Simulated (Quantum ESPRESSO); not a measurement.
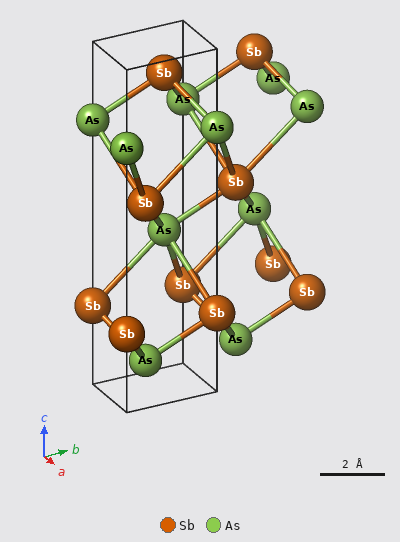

*The structure as given in the input (ball-and-stick view of the cell 3 times as large as that of the calculation, set on its symmetry axes, repeated 1 × 2 × 1, seen slightly off an axis).*

Near neighbours in the crystal (not all of them lie inside the picture): Sb has 6 As at 2.73 to 3.30 Å; As has 6 Sb at 2.73 to 3.30 Å.

SbAs: band-structure run (part 1 of 3)

The run: band-structure run of SbAs (2 atoms in the cell). Method and program: Kohn-Sham DFT of a periodic cell, PBE, spin-orbit coupling, PseudoDojo 0.4 FR PBE standard, no spin polarisation (Quantum ESPRESSO 7.5).

The structure derives from a Materials Project entry.

Input
```
&CONTROL
  calculation = 'scf'
  prefix = 'pwscf'
  outdir = './tmp'
  pseudo_dir = './pseudo'
  tprnfor = .true.
  tstress = .true.
  disk_io = 'low'
/
&SYSTEM
  ibrav = 0
  celldm(1) = 8
  nat = 2
  ntyp = 2
  ecutwfc = 84
  nbnd = 44
  occupations = 'smearing'
  smearing = 'fd'
  degauss = 0.00367493
  noncolin = .true.
  lspinorb = .true.
/
&ELECTRONS
  conv_thr = 4d-10
  electron_maxstep = 120
  mixing_beta = 0.5
/
ATOMIC_SPECIES
Sb   121.7600 Sb.upf
As    74.9216 As.upf
CELL_PARAMETERS alat
  0.4801591225063   0.2772199986412   0.8779181679182
 -0.4801591225063   0.2772199986412   0.8779181679182
  0.0000000000000  -0.5544399972588   0.8779181679182
ATOMIC_POSITIONS crystal
Sb     0.7709015900    0.7709015900    0.7709015900
As     0.2291004100    0.2291004100    0.2291004100
K_POINTS automatic
8 8 8 0 0 0
```

File pp_density.in
```
&INPUTPP
  prefix = 'pwscf'
  outdir = './tmp'
  filplot = 'density.dat'
  plot_num = 0
/
&PLOT
  nfile = 1
  filepp(1) = 'density.dat'
  iflag = 3
  output_format = 6
  fileout = 'density.cube'
/
```

File pp_potential.in
```
&INPUTPP
  prefix = 'pwscf'
  outdir = './tmp'
  filplot = 'potential.dat'
  plot_num = 11
/
&PLOT
  nfile = 1
  filepp(1) = 'potential.dat'
  iflag = 3
  output_format = 6
  fileout = 'potential.cube'
/
```

File bands.in
```
&CONTROL
  calculation = 'bands'
  prefix = 'pwscf'
  outdir = './tmp'
  pseudo_dir = './pseudo'
  disk_io = 'low'
  verbosity = 'high'
/
&SYSTEM
  ibrav = 0
  celldm(1) = 8
  nat = 2
  ntyp = 2
  ecutwfc = 84
  nbnd = 44
  occupations = 'smearing'
  smearing = 'fd'
  degauss = 0.00367493
  noncolin = .true.
  lspinorb = .true.
/
&ELECTRONS
  conv_thr = 1d-08
  electron_maxstep = 120
  mixing_beta = 0.5
  diago_full_acc = .true.
  startingwfc = 'random'
/
ATOMIC_SPECIES
Sb   121.7600 Sb.upf
As    74.9216 As.upf
CELL_PARAMETERS alat
  0.4801591225063   0.2772199986412   0.8779181679182
 -0.4801591225063   0.2772199986412   0.8779181679182
  0.0000000000000  -0.5544399972588   0.8779181679182
ATOMIC_POSITIONS crystal
Sb     0.7709015900    0.7709015900    0.7709015900
As     0.2291004100    0.2291004100    0.2291004100
K_POINTS crystal
60
 0.0000000000  0.0000000000  0.0000000000 1
 0.0625000000  0.0000000000  0.0000000000 1
 0.1250000000  0.0000000000  0.0000000000 1
 0.1875000000  0.0000000000  0.0000000000 1
 0.2500000000  0.0000000000  0.0000000000 1
 0.3125000000  0.0000000000  0.0000000000 1
 0.3750000000  0.0000000000  0.0000000000 1
 0.4375000000  0.0000000000  0.0000000000 1
 0.5000000000  0.0000000000  0.0000000000 1
 0.5000000000  0.0388567260 -0.0388567260 1
 0.5000000000  0.0777134519 -0.0777134519 1
 0.5000000000  0.1165701779 -0.1165701779 1
 0.5000000000  0.1554269039 -0.1554269039 1
 0.5000000000  0.1942836299 -0.1942836299 1
 0.5000000000  0.2331403558 -0.2331403558 1
 0.7668596442  0.5000000000  0.2331403558 1
 0.7287368379  0.5000000000  0.2712631621 1
 0.6906140316  0.5000000000  0.3093859684 1
 0.6524912252  0.5000000000  0.3475087748 1
 0.6143684189  0.5000000000  0.3856315811 1
 0.5762456126  0.5000000000  0.4237543874 1
 0.5381228063  0.5000000000  0.4618771937 1
 0.5000000000  0.5000000000  0.5000000000 1
 0.4285714286  0.4285714286  0.4285714286 1
 0.3571428571  0.3571428571  0.3571428571 1
 0.2857142857  0.2857142857  0.2857142857 1
 0.2142857143  0.2142857143  0.2142857143 1
 0.1428571429  0.1428571429  0.1428571429 1
 0.0714285714  0.0714285714  0.0714285714 1
 0.0000000000  0.0000000000  0.0000000000 1
 0.0366570178  0.0000000000 -0.0366570178 1
 0.0733140356  0.0000000000 -0.0733140356 1
 0.1099710534  0.0000000000 -0.1099710534 1
 0.1466280712  0.0000000000 -0.1466280712 1
 0.1832850890  0.0000000000 -0.1832850890 1
 0.2199421067  0.0000000000 -0.2199421067 1
 0.2565991245  0.0000000000 -0.2565991245 1
 0.2932561423  0.0000000000 -0.2932561423 1
 0.3299131601  0.0000000000 -0.3299131601 1
 0.3665701779  0.0000000000 -0.3665701779 1
 0.6334298221  0.3665701779  0.0000000000 1
 0.5889532147  0.4110467853  0.0000000000 1
 0.5444766074  0.4555233926  0.0000000000 1
 0.5000000000  0.5000000000  0.0000000000 1
 0.5667149110  0.5667149110  0.1165701779 1
 0.6334298221  0.6334298221  0.2331403558 1
 0.6143684189  0.6143684189  0.2712631621 1
 0.5953070158  0.5953070158  0.3093859684 1
 0.5762456126  0.5762456126  0.3475087748 1
 0.5571842095  0.5571842095  0.3856315811 1
 0.5381228063  0.5381228063  0.4237543874 1
 0.5190614032  0.5190614032  0.4618771937 1
 0.5000000000  0.5000000000  0.5000000000 1
 0.5000000000  0.0000000000  0.0000000000 1
 0.5444766074  0.0610950297  0.0610950297 1
 0.5889532147  0.1221900593  0.1221900593 1
 0.6334298221  0.1832850890  0.1832850890 1
 0.6779064294  0.2443801186  0.2443801186 1
 0.7223830368  0.3054751483  0.3054751483 1
 0.7668596442  0.3665701779  0.3665701779 1
```

Run on 1 thread of AMD EPYC (Zen 3), 24 GiB of memory available, shared host.

Command:
```bash
OMP_NUM_THREADS=1 pw.x -in pw.in > pw.out
OMP_NUM_THREADS=1 pp.x -in pp_density.in > pp_density.out
OMP_NUM_THREADS=1 pp.x -in pp_potential.in > pp_potential.out
OMP_NUM_THREADS=1 pw.x -in bands.in > bands.out
```

Log
```
This program is part of the open-source Quantum ESPRESSO suite
     for quantum simulation of materials; please cite
         "P. Giannozzi et al., J. Phys.:Condens. Matter 21 395502 (2009);
         "P. Giannozzi et al., J. Phys.:Condens. Matter 29 465901 (2017);
         "P. Giannozzi et al., J. Chem. Phys. 152 154105 (2020);
          URL
     in publications or presentations arising from this work. More details at

     Message from routine setup:
     using ibrav=0 with symmetry is DISCOURAGED, use correct ibrav instead

     G-vector sticks info
     --------------------
     sticks:   dense  smooth     PW     G-vecs:    dense   smooth      PW
     Sum        1517    1517    455                37307    37307    6119

     Using Slab Decomposition

     bravais-lattice index     =            0
     lattice parameter (alat)  =       8.0000  a.u.
     unit-cell volume          =     358.9922 (a.u.)^3
     number of atoms/cell      =            2
     number of atomic types    =            2
     number of electrons       =        30.00
     number of Kohn-Sham states=           44
     kinetic-energy cutoff     =      84.0000  Ry
     charge density cutoff     =     336.0000  Ry
     scf convergence threshold =      4.0E-10
     mixing beta               =       0.5000
     number of iterations used =            8  plain     mixing
     Exchange-correlation= PBE
                           (   1   4   3   4   0   0   0)
     Non magnetic calculation with spin-orbit

     celldm(1)=   8.000000  celldm(2)=   0.000000  celldm(3)=   0.000000
     celldm(4)=   0.000000  celldm(5)=   0.000000  celldm(6)=   0.000000

     crystal axes: (cart. coord. in units of alat)
               a(1) = (   0.480159   0.277220   0.877918 )
               a(2) = (  -0.480159   0.277220   0.877918 )
               a(3) = (   0.000000  -0.554440   0.877918 )

     reciprocal axes: (cart. coord. in units 2 pi/alat)
               b(1) = (  1.041321  0.601207  0.379686 )
               b(2) = ( -1.041321  0.601207  0.379686 )
               b(3) = ( -0.000000 -1.202414  0.379686 )

     PseudoPot. # 1 for Sb read from file:
     Sb.upf
     Pseudo is Norm-conserving + core correction, Zval = 15.0
     Generated using ONCVPSP code by D. R. Hamann
     Using radial grid of 1468 points, 10 beta functions with:
                l(1) =   0
                l(2) =   0
                l(3) =   1
                l(4) =   1
                l(5) =   1
                l(6) =   1
                l(7) =   2
                l(8) =   2
                l(9) =   2
               l(10) =   2

     PseudoPot. # 2 for As read from file:
     As.upf
     Pseudo is Norm-conserving + core correction, Zval = 15.0
     Generated using ONCVPSP code by D. R. Hamann
     Using radial grid of 1358 points, 10 beta functions with:
                l(1) =   0
                l(2) =   0
                l(3) =   1
                l(4) =   1
                l(5) =   1
                l(6) =   1
                l(7) =   2
                l(8) =   2
                l(9) =   2
               l(10) =   2

     atomic species   valence    mass     pseudopotential
     Sb               15.00   121.76000     Sb( 1.00)
     As               15.00    74.92160     As( 1.00)

      6 Sym. Ops. (no inversion) found

   Cartesian axes

     site n.     atom                  positions (alat units)
         1        Sb     tau(   1) = (   0.0000000   0.0000000   2.0303655  )
         2        As     tau(   2) = (  -0.0000000   0.0000000   0.6033942  )

     number of k points=    65  Fermi-Dirac smearing, width (Ry)=  0.0037
                       cart. coord. in units 2pi/alat
        k(    1) = (   0.0000000   0.0000000   0.0000000), wk =   0.0019531
        k(    2) = (  -0.0000000  -0.1503018   0.0474608), wk =   0.0117188
        k(    3) = (  -0.0000000  -0.3006036   0.0949215), wk =   0.0117188
        k(    4) = (  -0.0000000  -0.4509054   0.1423823), wk =   0.0117188
        k(    5) = (   0.0000000   0.6012072  -0.1898431), wk =   0.0058594
        k(    6) = (  -0.1301652  -0.0751509   0.0949215), wk =   0.0117188
        k(    7) = (  -0.1301652  -0.2254527   0.1423823), wk =   0.0234375
        k(    8) = (  -0.1301652  -0.3757545   0.1898431), wk =   0.0234375
        k(    9) = (  -0.1301652   0.6763581  -0.1423823), wk =   0.0234375
        k(   10) = (  -0.1301652   0.5260563  -0.0949215), wk =   0.0234375
        k(   11) = (  -0.1301652   0.3757545  -0.0474608), wk =   0.0234375
        k(   12) = (  -0.1301652   0.2254527  -0.0000000), wk =   0.0117188
        k(   13) = (  -0.2603304  -0.1503018   0.1898431), wk =   0.0117188
        k(   14) = (  -0.2603304  -0.3006036   0.2373038), wk =   0.0234375
        k(   15) = (  -0.2603304   0.7515090  -0.0949215), wk =   0.0234375
        k(   16) = (  -0.2603304   0.6012072  -0.0474608), wk =   0.0234375
        k(   17) = (  -0.2603304   0.4509054  -0.0000000), wk =   0.0117188
        k(   18) = (  -0.3904955  -0.2254527   0.2847646), wk =   0.0117188
        k(   19) = (  -0.3904955   0.8266599  -0.0474608), wk =   0.0234375
        k(   20) = (  -0.3904955   0.6763581  -0.0000000), wk =   0.0117188
        k(   21) = (   0.5206607   0.3006036  -0.3796861), wk =   0.0058594
        k(   22) = (  -0.0000000   0.0000000   0.1423823), wk =   0.0039062
        k(   23) = (  -0.0000000  -0.1503018   0.1898431), wk =   0.0117188
        k(   24) = (  -0.0000000  -0.3006036   0.2373038), wk =   0.0117188
        k(   25) = (   0.0000000   0.7515090  -0.0949215), wk =   0.0117188
        k(   26) = (   0.0000000   0.6012072  -0.0474608), wk =   0.0117188
        k(   27) = (   0.0000000   0.4509054  -0.0000000), wk =   0.0117188
        k(   28) = (   0.0000000   0.3006036   0.0474608), wk =   0.0117188
        k(   29) = (  -0.1301652  -0.0751509   0.2373038), wk =   0.0117188
        k(   30) = (  -0.1301652  -0.2254527   0.2847646), wk =   0.0234375
        k(   31) = (  -0.1301652   0.8266599  -0.0474608), wk =   0.0234375
        k(   32) = (  -0.1301652   0.6763581  -0.0000000), wk =   0.0234375
        k(   33) = (  -0.1301652   0.5260563   0.0474608), wk =   0.0234375
        k(   34) = (  -0.1301652   0.3757545   0.0949215), wk =   0.0234375
        k(   35) = (  -0.2603304  -0.1503018   0.3322253), wk =   0.0117188
        k(   36) = (  -0.2603304   0.9018108  -0.0000000), wk =   0.0234375
        k(   37) = (  -0.2603304   0.7515090   0.0474608), wk =   0.0234375
        k(   38) = (  -0.2603304   0.6012072   0.0949215), wk =   0.0234375
        k(   39) = (  -0.2603304   0.4509054   0.1423823), wk =   0.0234375
        k(   40) = (   0.6508259   0.3757545  -0.3322253), wk =   0.0117188
        k(   41) = (   0.6508259   0.2254527  -0.2847646), wk =   0.0234375
        k(   42) = (   0.6508259   0.0751509  -0.2373038), wk =   0.0234375
        k(   43) = (   0.6508259  -0.0751509  -0.1898431), wk =   0.0117188
        k(   44) = (   0.5206607   0.3006036  -0.2373038), wk =   0.0117188
        k(   45) = (   0.5206607   0.1503018  -0.1898431), wk =   0.0234375
        k(   46) = (   0.3904955   0.2254527  -0.1423823), wk =   0.0117188
        k(   47) = (  -0.0000000   0.0000000   0.2847646), wk =   0.0039062
        k(   48) = (  -0.0000000  -0.1503018   0.3322253), wk =   0.0117188
        k(   49) = (   0.0000000   0.9018108  -0.0000000), wk =   0.0117188
        k(   50) = (   0.0000000   0.7515090   0.0474608), wk =   0.0117188
        k(   51) = (   0.0000000   0.6012072   0.0949215), wk =   0.0117188
        k(   52) = (  -0.1301652  -0.0751509   0.3796861), wk =   0.0117188
        k(   53) = (  -0.1301652   0.9769617   0.0474608), wk =   0.0234375
        k(   54) = (  -0.1301652   0.8266599   0.0949215), wk =   0.0234375
        k(   55) = (  -0.1301652   0.6763581   0.1423823), wk =   0.0234375
        k(   56) = (   0.7809911   0.4509054  -0.2847646), wk =   0.0117188
        k(   57) = (   0.7809911   0.3006036  -0.2373038), wk =   0.0234375
        k(   58) = (   0.7809911   0.1503018  -0.1898431), wk =   0.0117188
        k(   59) = (   0.6508259   0.3757545  -0.1898431), wk =   0.0117188
        k(   60) = (   0.0000000   0.0000000   0.4271469), wk =   0.0039062
        k(   61) = (   0.0000000   1.0521126   0.0949215), wk =   0.0117188
        k(   62) = (   0.0000000   0.9018108   0.1423823), wk =   0.0117188
        k(   63) = (   0.9111563   0.5260563  -0.2373038), wk =   0.0117188
        k(   64) = (   0.9111563   0.3757545  -0.1898431), wk =   0.0117188
        k(   65) = (   0.0000000   0.0000000  -0.5695292), wk =   0.0019531

     Dense  grid:    37307 G-vectors     FFT dimensions: (  50,  50,  50)

     Initial potential from superposition of free atoms

     starting charge      29.9992, renormalised to      30.0000
     Starting wfcs are   36 randomized atomic wfcs +    8 random wfcs

     Self-consistent Calculation

     iteration #  1     ecut=    84.00 Ry     beta= 0.50
     Davidson diagonalization with overlap
     ethr =  1.00E-02,  avg # of iterations =  5.9

     Threshold (ethr) on eigenvalues was too large:
     Diagonalizing with lowered threshold

     Davidson diagonalization with overlap
     ethr =  8.03E-05,  avg # of iterations =  6.2

     total energy              =    -393.92899655 Ry
     estimated scf accuracy    <       0.02386012 Ry

     iteration #  2     ecut=    84.00 Ry     beta= 0.50
     Davidson diagonalization with overlap
     ethr =  7.95E-05,  avg # of iterations =  2.0

     total energy              =    -393.93305436 Ry
     estimated scf accuracy    <       0.00452923 Ry

     iteration #  3     ecut=    84.00 Ry     beta= 0.50
     Davidson diagonalization with overlap
     ethr =  1.51E-05,  avg # of iterations =  2.8

     total energy              =    -393.93373810 Ry
     estimated scf accuracy    <       0.00077979 Ry

     iteration #  4     ecut=    84.00 Ry     beta= 0.50
     Davidson diagonalization with overlap
     ethr =  2.60E-06,  avg # of iterations =  3.5

     total energy              =    -393.93377835 Ry
     estimated scf accuracy    <       0.00001179 Ry

     iteration #  5     ecut=    84.00 Ry     beta= 0.50
     Davidson diagonalization with overlap
     ethr =  3.93E-08,  avg # of iterations =  4.8

     total energy              =    -393.93378374 Ry
     estimated scf accuracy    <       0.00000177 Ry

     iteration #  6     ecut=    84.00 Ry     beta= 0.50
     Davidson diagonalization with overlap
     ethr =  5.91E-09,  avg # of iterations =  2.0

     total energy              =    -393.93378399 Ry
     estimated scf accuracy    <       0.00000008 Ry

     iteration #  7     ecut=    84.00 Ry     beta= 0.50
     Davidson diagonalization with overlap
     ethr =  2.79E-10,  avg # of iterations =  2.1

     total energy              =    -393.93378401 Ry
     estimated scf accuracy    <          9.8E-09 Ry

     iteration #  8     ecut=    84.00 Ry     beta= 0.50
     Davidson diagonalization with overlap
     ethr =  3.25E-11,  avg # of iterations =  2.1

     total energy              =    -393.93378401 Ry
     estimated scf accuracy    <          1.6E-09 Ry

     iteration #  9     ecut=    84.00 Ry     beta= 0.50
     Davidson diagonalization with overlap
     ethr =  5.44E-12,  avg # of iterations =  2.1

     End of self-consistent calculation

          k = 0.0000 0.0000 0.0000 (  4695 PWs)   bands (ev):

   -26.1542 -26.1542 -26.1374 -26.1374 -25.4301 -25.4301 -25.4162 -25.4162
   -25.4081 -25.4081 -19.8530 -19.8530 -19.8270 -19.8270 -18.6194 -18.6194
   -18.5950 -18.5950 -18.5853 -18.5853  -3.3082  -3.3082   4.7578   4.7578
     7.8843   7.8843   8.4192   8.4192   8.6385   8.6385  12.0678  12.0678
    12.9845  12.9845  13.3484  13.3484  16.3505  16.3505  16.3916  16.3916
    16.5976  16.5976  17.9985  17.9990

          k =-0.0000-0.1503 0.0475 (  4664 PWs)   bands (ev):

   -26.1541 -26.1541 -26.1373 -26.1373 -25.4300 -25.4300 -25.4161 -25.4161
   -25.4080 -25.4080 -19.8527 -19.8527 -19.8273 -19.8267 -18.6189 -18.6187
   -18.5953 -18.5952 -18.5852 -18.5846  -3.1309  -3.1280   4.1548   4.1596
     7.9187   7.9367   8.3563   8.4158   8.6105   8.6471  12.0843  12.1036
    12.6210  12.7825  12.9751  13.0029  15.5714  15.5806  16.1050  16.1123
    16.3922  16.4054  19.1547  19.1609

          k =-0.0000-0.3006 0.0949 (  4669 PWs)   bands (ev):

   -26.1539 -26.1539 -26.1372 -26.1372 -25.4297 -25.4297 -25.4160 -25.4160
   -25.4078 -25.4078 -19.8520 -19.8520 -19.8273 -19.8265 -18.6177 -18.6174
   -18.5961 -18.5959 -18.5844 -18.5836  -2.6076  -2.6022   2.8115   2.8135
     7.8527   7.8598   8.1915   8.2109   8.9172   9.0170  11.3835  11.4727
    11.9625  12.0206  12.2604  12.2801  15.7734  15.7955  16.3946  16.4187
    17.2847  17.2969  21.1971  21.3100

          k =-0.0000-0.4509 0.1424 (  4652 PWs)   bands (ev):
```

Time and hardware: the PBE band structure with spin-orbit coupling behind this (2 atoms in its input) took 11 min of wall time on one thread of AMD EPYC 7B13 (Zen 3). The machine was shared with other jobs.
